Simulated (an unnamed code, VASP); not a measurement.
# Cross-check of SbAs between VASP and the unnamed code

Wanted: the spread between two codes on one cell, functional and k mesh.

Method: plane waves, with VASP 6.6.1 beside it; relaxation of cell and atoms at PBE, in the unnamed code.

## Step 1: The structure

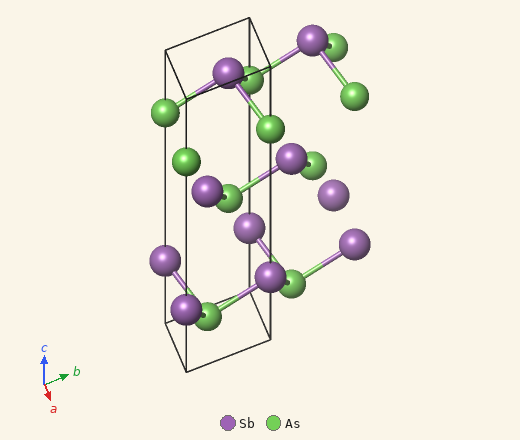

The starting structure, seen from a free direction (antimony purple, arsenic green). 1×2×1 cells are drawn. This picture shows the conventional cell, with its axes. Bonds to atoms that aren't drawn are left out. Some periodic images of atoms are drawn too.

Structure file:

```cif
data_structure
_symmetry_space_group_name_H-M 'R3m:H'
_symmetry_Int_Tables_number 160
_cell_length_a 4.0654
_cell_length_b 4.0654
_cell_length_c 11.1498
_cell_angle_alpha 90.000
_cell_angle_beta 90.000
_cell_angle_gamma 120.000
_cell_volume 159.59
loop_
_atom_site_label
_atom_site_type_symbol
_atom_site_symmetry_multiplicity
_atom_site_Wyckoff_symbol
_atom_site_fract_x
_atom_site_fract_y
_atom_site_fract_z
_atom_site_occupancy
Sb1 Sb 3 a 0.00000 0.00000 0.22910 1
As1 As 3 a 0.66667 0.33333 0.10423 1
```

## Step 2: unnamed code: relaxation of cell and atoms, PBE

The unnamed code runs on its default PAW (the set named soft_2) files.

The relaxed volume is the usual yardstick between codes: its relative difference is about their pressure difference at one cell divided by the bulk modulus.

Contents of input.yaml:

```yaml
crystal:
  lattice:
    - [2.0327141219, 1.1735880455, 3.7165943]
    - [-2.0327141219, 1.1735880455, 3.7165943]
    - [0.0, -2.3471760909, 3.7165943]
  atoms:
    - { symbol: Sb, position: [0.77090159, 0.77090159, 0.77090159] }
    - { symbol: As, position: [0.22910041, 0.22910041, 0.22910041] }
hamiltonian:
  xc: pbe
  pseudopotentials: { kind: paw }
kpoints:
  mp_grid: { grid: [6, 6, 6] }
scf:
  occupations: { method: gaussian, width: 0.03 }
relax:
  f_tol: 0.01
  max_steps: 60
  cell: { stress_tol: 0.05 }
output:
  forces: true
  stress: true
  write_density: true
  write_potential: true
  elf: true
  volumetric_format: npy
```

On the command line:

```bash
$ dft run input.yaml --threads 4 --pin off --max-ram 9216MiB --backend cpu --events-out ev --progress --plain --runs-dir out
```

Numbers of over 12 decimals in the logs are rounded to 6 here.

The log of the run:

```text
Engine: dft, aarch64-unknown-linux-gnu
Pseudopotentials: kind: paw
Pseudopotential: Sb, paw, valence charge 15, recommended cutoff 420 eV (normal), Sb.paw
Pseudopotential: As, paw, valence charge 15, recommended cutoff 420 eV (normal), As.paw
Functional definition: PBE
  parameter kappa = 0.804
  parameter beta = 0.066725
  exchange = pbe_x(kappa = kappa, mu = beta*pi^2/3)
  correlation = pbe_c(beta = beta)
Crystal: 2 atoms, lattice volume = 53.197 Å³
Basis set: ecut = 420 eV, 1027 PW (Γ), exchange–correlation on 60×60×60 points (8 copies of the dense FFT grid, shifted against one another)
Bands: 19, of which v1, the nominal top of the filled ones, is band 15 counted from 1 (14 counted from 0)
Symmetry: 6 space group operations
Space group: R3m (ITA 160), of the structure as read, at distance tolerance 3.8e-5 Å
k-points: 32 of 216 (time reversal used)
Non-local potential: Sb, projectors of the file, l = 0: 2, l = 1: 2, l = 2: 2, l = 3: 2
Non-local potential: As, projectors of the file, l = 0: 2, l = 1: 2, l = 2: 3, l = 3: 1
PAW form: soft (Blöchl's): semilocal exchange-correlation on the pseudo side does not see the compensation charge
PAW one-centre angular grid: Sb, 590 points (default); XC on 64 Gauss nodes
PAW one-centre angular grid: As, 590 points (default); XC on 64 Gauss nodes
Initial density: superposition of atomic densities (neutral atoms: chi_scale 0, normalization atom), corrected by the library's trained network
Initial wavefunctions: pseudopotential atomic-orbital guess
Functional: x = pbe(κ = 0.804, μ = 0.219515), c = pbe(β = 0.066725)
SCF iter   1: F=—  HF=-11340.674775 eV  |F-HF|=—  |Δ(HF+E_count)|=         —  Δρ=1.76e-3  dr2=2.54e-3  ethr=1.77e-3  ⟨swp⟩=6.1  Hψ=3117  notcnv=0
preconditioner: auto → none  [insulator: Δε(μ)=0.536 eV  Ē_g=9.241 eV  σ=0.030 eV  W_gap=0.50  n_scr=14 (ndim 8)  ℏωp=16.1 eV  f_vac=0.006  D(μ)=1.04/eV (n_scr^D=8)  ε∞_Penn≈4.0]
SCF iter   2: F=—  HF=-11340.673544 eV  |F-HF|=—  |Δ(HF+E_count)|=   1.23e-3  Δρ=8.06e-4  dr2=5.12e-4  ethr=8.45e-6  ⟨swp⟩=2.8  Hψ=1393  notcnv=0
SCF iter   3: F=—  HF=-11340.673569 eV  |F-HF|=—  |Δ(HF+E_count)|=   2.47e-5  Δρ=2.93e-4  dr2=5.61e-5  ethr=1.71e-6  ⟨swp⟩=2.9  Hψ=1089  notcnv=0
SCF iter   4: F=—  HF=-11340.673564 eV  |F-HF|=—  |Δ(HF+E_count)|=   4.82e-6  Δρ=8.27e-5  dr2=2.95e-6  ethr=1.87e-7  ⟨swp⟩=2.8  Hψ=1085  notcnv=0
SCF iter   5: F=—  HF=-11340.673565 eV  |F-HF|=—  |Δ(HF+E_count)|=   1.08e-6  Δρ=2.22e-5  dr2=1.53e-7  ethr=9.85e-9  ⟨swp⟩=2.0  Hψ=1085  notcnv=0
SCF iter   6: F=-11340.673565 eV  HF=-11340.673565 eV  |F-HF|=2.57e-8  |Δ(HF+E_count)|=   2.98e-7  Δρ=7.29e-6  dr2=1.53e-8  ethr=3.33e-10  ⟨swp⟩=8.8  Hψ=3488  notcnv=0
SCF 1 converged in 6 iterations: F = -11340.673565 eV  dr2 = 1.53e-8
  greatest PAW one-centre occupation: 0.999 electrons in one spin orbital (limit 2), on the As atom at site 1 (counted from 0), in its partial waves of l = 2
relax step   1: F+E_penalty+E_count = -11340.67356518 eV  Δ(F+E_penalty+E_count) = +0.000e0 eV  max|allowed force component| = 1.112e-1 eV/Å  Δτ_max = 0.0000 Å  P = +1.002 GPa  Ω = 53.197 Å³  (6 SCF iters, dr2 threshold 1.00e-7 eV, accepted)
[...]
relax step   2: F+E_penalty+E_count = -11340.67498868 eV  Δ(F+E_penalty+E_count) = -1.423e-3 eV  max|allowed force component| = 8.505e-2 eV/Å  Δτ_max = 0.0071 Å  P = -0.903 GPa  Ω = 54.559 Å³  energy of the carried Pulay correction = -2.455e-4 eV  (6 SCF iters, dr2 threshold 2.00e-7 eV, accepted)
[...]
relax step   3: F+E_penalty+E_count = -11340.67745058 eV  Δ(F+E_penalty+E_count) = -2.462e-3 eV  max|allowed force component| = 1.170e-2 eV/Å  Δτ_max = 0.0025 Å  P = -0.082 GPa  Ω = 53.866 Å³  energy of the carried Pulay correction = -1.214e-4 eV  (6 SCF iters, dr2 threshold 2.00e-7 eV, accepted)
[...]
relax step   4: F+E_penalty+E_count = -11340.67757021 eV  Δ(F+E_penalty+E_count) = -1.196e-4 eV  max|allowed force component| = 3.348e-3 eV/Å  Δτ_max = 0.0029 Å  P = +0.004 GPa  Ω = 53.693 Å³  energy of the carried Pulay correction = -9.018e-5 eV  (6 SCF iters, accepted)
[...]
relax step   5: F+E_penalty+E_count = -11340.67760002 eV  Δ(F+E_penalty+E_count) = -2.980e-5 eV  max|allowed force component| = 1.401e-3 eV/Å  Δτ_max = 0.0002 Å  P = +0.012 GPa  Ω = 53.661 Å³  energy of the carried Pulay correction = -8.441e-5 eV  (6 SCF iters, accepted)
[...]
relax step   6: F+E_penalty+E_count = -11340.67767417 eV  Δ(F+E_penalty+E_count) = -7.415e-5 eV  max|allowed force component| = 1.391e-3 eV/Å  Δτ_max = 0.0000 Å  P = +0.012 GPa  Ω = 53.661 Å³  stress off target by 1.69e-2 GPa  SCF on the basis re-selected at this cell (its energy is not comparable with the rows above)  (8 SCF iters)
basis re-selected at this cell: Δ(F+E_penalty+E_count) = -7.415e-5 eV, ΔP = -0.001 GPa vs the last step (what re-selecting the basis moved, of the pressure what is left beyond the Pulay correction that the steps carried, after the strain that the cell walked since its last selection, with what the two solves' SCF thresholds leave and, on support functions, any second-order correction that the steps lacked; it is no m [...]
SCF converged after 8 iterations
Free energy (F): -11340.677674 eV
Harris-Foulkes:  -11340.677674 eV  (|F-HF|=0.00e0)
Internal energy: -11340.677204 eV  (E = F + TS)
E sigma→0 (E₀):  -11340.677439 eV
Entropy (-TS):   -0.000470 eV (-0.235 meV/atom)
Fermi energy:    9.670650 eV
--- Per-component energies (eV) ---
  E_band       = -418.260329
  E_kinetic    = 308.417801
  E_local      = -3360.114240  (includes V_loc(G=0)·N_el)
  E_nonlocal   = -308.927566
  E_hartree    = 1688.971944
  E_xc         = -217.295041
  E_vxc        = -174.923070  (∫ρ·V_xc dr)
  E_paw        = -6409.493849  (= ΣΔE_a)
  E_vpaw       = -260.657150  (= ΣTr[D̂ρ^β])
  E_aug_tail   = 0.000007  (compensation charges beyond the density's cutoff)
  E_ewald      = -3042.236260
  E_smearing   = -0.000470  (= −TS)
  E_closure    = 0.000000  (closes the sum)
  Σ components = -11340.677674   (vs F -11340.677674, Δ=0.00e0)
--- Forces (eV/Å), atoms counted from 1 ---
  atom   1  Sb    -0.00000000    -0.00000000    -0.00139060
  atom   2  As     0.00000000     0.00000000     0.00139060
  max |Σ_I F_I| component: 2.76e-10 eV/Å
--- Stress (GPa, compression-positive) ---
        0.016883       0.000000      -0.000000
        0.000000       0.016883      -0.000000
       -0.000000      -0.000000       0.001570
  P = ⅓ Tr σ = 0.0118 GPa (0.118 kbar)
--- Band table (eV; the first three rows and the last of 32) ---
  k-point 0: bands = [... 11 lower, 4.2153, 7.6322, 7.9365, 7.9365, 11.7271, 12.6224, 12.6224, 15.7626]
  k-point 1: bands = [... 11 lower, 3.2172, 7.6178, 7.8094, 8.1846, 11.5823, 11.9692, 12.1073, 14.9398]
  k-point 2: bands = [... 11 lower, 1.3016, 7.5380, 7.6084, 8.7612, 10.4282, 10.8676, 11.1769, 15.9288]
  k-point 31: bands = [... 11 lower, 0.5940, 8.2783, 8.2783, 9.0763, 10.3581, 10.3581, 11.1373, 17.0577]
--- Relaxed structure (5 steps of the walk, 5 accepted, 1 SCFs on fresh bases) ---
  F+E_penalty+E_count = -11340.67767417 eV   max|allowed force component| = 1.391e-3 eV/Å   (the final SCF, on the basis selected at the relaxed cell)
  cell:  # Å, volume = 53.6613 Å³
    - [2.050920, 1.184099, 3.682758]
    - [-2.050920, 1.184099, 3.682758]
    - [0, -2.368198, 3.682758]
  atoms:
    - { symbol: Sb, position: [0.770211, 0.770211, 0.770211] }
    - { symbol: As, position: [0.229791, 0.229791, 0.229791] }
```

The job ended after 9.6 s (4 threads of Arm Neoverse N1, shared host; peak memory 0.4 GiB; 33 s of CPU time).

## Step 3: VASP: relaxation of cell and atoms, PBE

The same cell, functional, mesh and smearing now go to VASP, with its own data sets and cutoff.

Lines of VASP's logs that name or quote its potential files are left out.

Contents of INCAR:

```
SYSTEM = SbAs
PREC = Accurate
ENCUT = 450
EDIFF = 1E-06
NELM = 100
ISMEAR = 0
SIGMA = 0.03
LREAL = .FALSE.
ALGO = Normal
GGA = PE
LORBIT = 11
LWAVE = .FALSE.
LCHARG = .FALSE.
KPAR = 2
IBRION = 2
NSW = 50
ISIF = 3
EDIFFG = -0.01
```

Contents of POSCAR:

```
SbAs
1.0
    2.0327141219      1.1735880455      3.7165943000
   -2.0327141219      1.1735880455      3.7165943000
    0.0000000000     -2.3471760909      3.7165943000
Sb As
1 1
Direct
    0.7709015900      0.7709015900      0.7709015900
    0.2291004100      0.2291004100      0.2291004100
```

Contents of KPOINTS:

```
Automatic mesh
0
Gamma
6 6 6
0 0 0
```

The projector-augmented-wave data sets are Sb and As (PBE family, release 64).

On the command line:

```bash
$ mpirun -np 2 vasp_std
```

The log of the run:

```text
[banner, memory and clock lines left out]
running    2 mpi-ranks, on    1 nodes
 distrk:  each k-point on    1 cores,    2 groups
 distr:  one band on    1 cores,    1 groups

 POSCAR found type information on POSCAR SbAs
 POSCAR found :  2 types and       2 ions
 LDA part: xc-table for (Slater+PW92), standard interpolation
 POSCAR, INCAR and KPOINTS ok, starting setup
 FFT: planning ... GRIDC
 FFT: planning ... GRID_SOFT
 FFT: planning ... GRID
 WAVECAR not read
 entering main loop
       N       E                     dE             d eps       ncg     rms          rms(c)
DAV:   1     0.349891097872E+02    0.34989E+02   -0.36560E+03   576   0.794E+02
DAV:   2    -0.727801265589E+01   -0.42267E+02   -0.41402E+02   824   0.122E+02
DAV:   3    -0.891077297954E+01   -0.16328E+01   -0.16302E+01   694   0.297E+01
DAV:   4    -0.892346150869E+01   -0.12689E-01   -0.12686E-01   686   0.301E+00
DAV:   5    -0.892354649122E+01   -0.84983E-04   -0.84981E-04   640   0.249E-01    0.309E+00
DAV:   6    -0.886097890338E+01    0.62568E-01   -0.25671E-01   646   0.211E+00    0.189E+00
DAV:   7    -0.885924933338E+01    0.17296E-02   -0.34434E-02   628   0.113E+00    0.661E-01
DAV:   8    -0.885888131909E+01    0.36801E-03   -0.42241E-03   599   0.392E-01    0.968E-02
DAV:   9    -0.885896572440E+01   -0.84405E-04   -0.62662E-04   649   0.177E-01    0.511E-02
DAV:  10    -0.885897555958E+01   -0.98352E-05   -0.36656E-05   663   0.462E-02    0.238E-02
DAV:  11    -0.885898037630E+01   -0.48167E-05   -0.27392E-05   587   0.294E-02    0.431E-03
DAV:  12    -0.885898036935E+01    0.69524E-08   -0.19935E-06   381   0.102E-02
   1 F= -.88589804E+01 E0= -.88587453E+01  d E =-.885898E+01
[... from here on, the cycles between the ionic steps are left out ...]
   2 F= -.88614830E+01 E0= -.88612478E+01  d E =-.250262E-02
   3 F= -.88631054E+01 E0= -.88628704E+01  d E =-.412507E-02
   4 F= -.88636432E+01 E0= -.88634081E+01  d E =-.537751E-03
   5 F= -.88642459E+01 E0= -.88640106E+01  d E =-.114045E-02
   6 F= -.88644272E+01 E0= -.88641920E+01  d E =-.181346E-03
   7 F= -.88644534E+01 E0= -.88642182E+01  d E =-.207513E-03
   8 F= -.88644484E+01 E0= -.88642132E+01  d E =0.505385E-05
 trial-energy change:    0.000005  1 .order    0.000006   -0.000052    0.000063
 step:   0.7091(harm=  0.7091)  dis= 0.00008  next Energy=    -8.864465 (dE=-0.115E-04)
 bond charge predicted
       N       E                     dE             d eps       ncg     rms          rms(c)
DAV:   1    -0.886449111453E+01   -0.42342E-04   -0.78493E-04   600   0.160E-01    0.245E-02
DAV:   2    -0.886447418160E+01    0.16933E-04   -0.21484E-05   582   0.318E-02    0.131E-02
DAV:   3    -0.886446586275E+01    0.83188E-05   -0.14104E-05   594   0.210E-02    0.277E-03
DAV:   4    -0.886446557123E+01    0.29152E-06   -0.42209E-07   289   0.390E-03
   9 F= -.88644656E+01 E0= -.88642304E+01  d E =-.121608E-04
 curvature:  -0.38 expect dE=-0.103E-05 dE for cont linesearch -0.661E-07
 trial: gam= 0.15605 g(F)=  0.330E-06 g(S)=  0.236E-05 ort =-0.246E-05 (trialstep = 0.141E+01)
 search vector abs. value=  0.278E-05
 reached required accuracy - stopping structural energy minimisation
```

OUTCAR, selected parts (step 3):

```text
ion  position               nearest neighbor table
   1  0.771  0.771  0.771-   2 2.73   2 2.73   2 2.73   2 3.30   2 3.30   2 3.30
   2  0.229  0.229  0.229-   1 2.73   1 2.73   1 2.73   1 3.30   1 3.30   1 3.30

  LATTYP: Found a trigonal (rhomboedric) cell.
 ALAT       =     4.3957148216
 COS(alpha) =     0.5723154261

 Subroutine GETGRP returns: Found  6 space group operations
 (whereof  6 operations were pure point group operations)

The static configuration has the point symmetry C_3v.

 Found     32 irreducible k-points:

   k-points           NKPTS =     32   k-points in BZ     NKDIM =     32   number of bands    NBANDS=      9

   dimension x,y,z NGX =    30 NGY =   30 NGZ =   30
   dimension x,y,z NGXF=    60 NGYF=   60 NGZF=   60

   ENCUT  =  450.0 eV  33.07 Ry    5.75 a.u.   7.60  7.60  7.60*2*pi/ulx,y,z

   NELECT =      10.0000    total number of electrons

 k-points in reciprocal lattice and weights: Automatic mesh
   0.00000000  0.00000000  0.00000000       0.005
   0.16666667  0.00000000  0.00000000       0.028
   0.33333333  0.00000000  0.00000000       0.028
   0.50000000  0.00000000  0.00000000       0.014
   0.16666667  0.16666667  0.00000000       0.028
   0.33333333  0.16666667  0.00000000       0.056
   0.50000000  0.16666667  0.00000000       0.056
  -0.33333333  0.16666667  0.00000000       0.056
  -0.16666667  0.16666667  0.00000000       0.028
[...]
-0.33333333  0.50000000  0.33333333       0.028
   0.50000000  0.50000000  0.50000000       0.005

 average (electrostatic) potential at core
       1 -87.1991       2 -49.0200

 E-fermi :   5.9889

 k-point     1 :       0.0000    0.0000    0.0000
  band No.  band energies     occupation
      1      -7.4000      2.00000
      2       0.5600      2.00000
      3       3.9603      2.00000
      4       4.2449      2.00000
      5       4.2449      2.00000
      6       8.0692      0.00000
      7       8.9508      0.00000
      8       8.9508      0.00000
      9      11.9857      0.00000

 k-point     2 :       0.1667    0.0000    0.0000
  band No.  band energies     occupation
      1      -7.0892      2.00000
      2      -0.4560      2.00000
      3       3.9496      2.00000
      4       4.1251      2.00000
      5       4.5177      2.00000
      6       7.9083      0.00000
      7       8.2838      0.00000
      8       8.4161      0.00000
      9      11.2135      0.00000

 k-point     3 :       0.3333    0.0000    0.0000
  band No.  band energies     occupation
      1      -6.2002      2.00000
      2      -2.3871      2.00000
      3       3.8885      2.00000
      4       3.9377      2.00000
      5       5.0884      2.00000
      6       6.7631      0.00000
      7       7.1630      0.00000
      8       7.4636      0.00000
      9      12.2226      0.00000

  Total        0.0006067      0.0006067      0.0098612      0.0000000      0.0000000     -0.0000000
  in kB        0.0181545      0.0181545      0.2950820      0.0000000      0.0000000     -0.0000000
  external PRESSURE =       0.1104637 kB  Pullay stress =       0.0000000 kB

  energy-cutoff  :      450.00
  volume of cell :       53.54
      direct lattice vectors                 reciprocal lattice vectors
     2.052579630  1.185057402  3.668645540     0.243595909  0.140640163  0.090860054
    -2.052579630  1.185057402  3.668645540    -0.243595909  0.140640163  0.090860054
    -0.000000000 -2.370114804  3.668645540     0.000000000 -0.281280327  0.090860054

 POSITION                                       TOTAL-FORCE (eV/Angst)
 -----------------------------------------------------------------------------------
     -0.00000      0.00000      8.47189         0.000000     -0.000000     -0.001849
     -0.00000      0.00000      2.53407        -0.000000      0.000000      0.001849
 -----------------------------------------------------------------------------------
    total drift:                                0.000000     -0.000000     -0.000290

  FREE ENERGIE OF THE ION-ELECTRON SYSTEM (eV)
  ---------------------------------------------------
  free  energy   TOTEN  =        -8.8644655712 eV

  energy  without entropy=       -8.8639952796  energy(sigma->0) =       -8.86423043

 reached required accuracy - stopping structural energy minimisation

 total charge
# of ion       s       p       d       tot
------------------------------------------
    1        1.230   1.086   0.040   2.356
    2        1.295   1.366   0.033   2.694
--------------------------------------------------
tot          2.525   2.452   0.073   5.050

[... 3 further parts left out ...]
```

## Step 4: Side by side

Known differences besides the PAW data sets themselves: both relaxations stop at a tolerance, which leaves soft axes loose, and VASP keeps its plane-wave basis; the data sets hold 30 valence electrons in the unnamed code (default PAW (the set named soft_2) files) and 10 in VASP; the cutoff is 420 eV in the unnamed code and 450 eV in VASP; VASP leaves aspherical gradient terms in its spheres out (LASPH is not set), the unnamed code keeps them; the unnamed code adds a Pulay correction to the stress that steers its cell, VASP none. Total energies have different zeros and are not compared.

Compared:

```
                                         quantity  unnamed  VASP  difference
                                      volume (Å³)   53.66  53.54     +0.22 %
edge a after relaxation, in the typed setting (Å)   4.378  4.368     +0.25 %
```

The walks stopped with 0.01 GPa left in the unnamed code and 0.01 GPa in VASP; each walk ends within a tolerance, so the volume difference is uncertain by about these residues over the bulk modulus, most in soft cells.

## Step 5: Results

| Quantity | Value |
| --- | --- |
| difference in edge a after relaxation, in the typed setting (relaxation of cell and atoms, PBE) | 0.25 % |

In words: The difference in edge a after relaxation, in the typed setting is 0.25 % (relaxation of cell and atoms, PBE), within the 1.2 % picked in this series as the mark of a large difference, as far as the stopping tolerances let one tell. Differences of this kind measure data sets and numerical settings, not the functional's error against experiment.

[Lines on the potential files, build, host, timing and source positions are cut from VASP's logs without a mark.]

[Logs are printed without paths, hosts, clocks, repeated set-up lines and the standing remarks that a program may print on its own settings, such as how far it seeks lower states.]

[Hosts, paths, dates, database ids (printed as entryN), source tags and the programs' standing remarks are cut or masked in the printed files.]
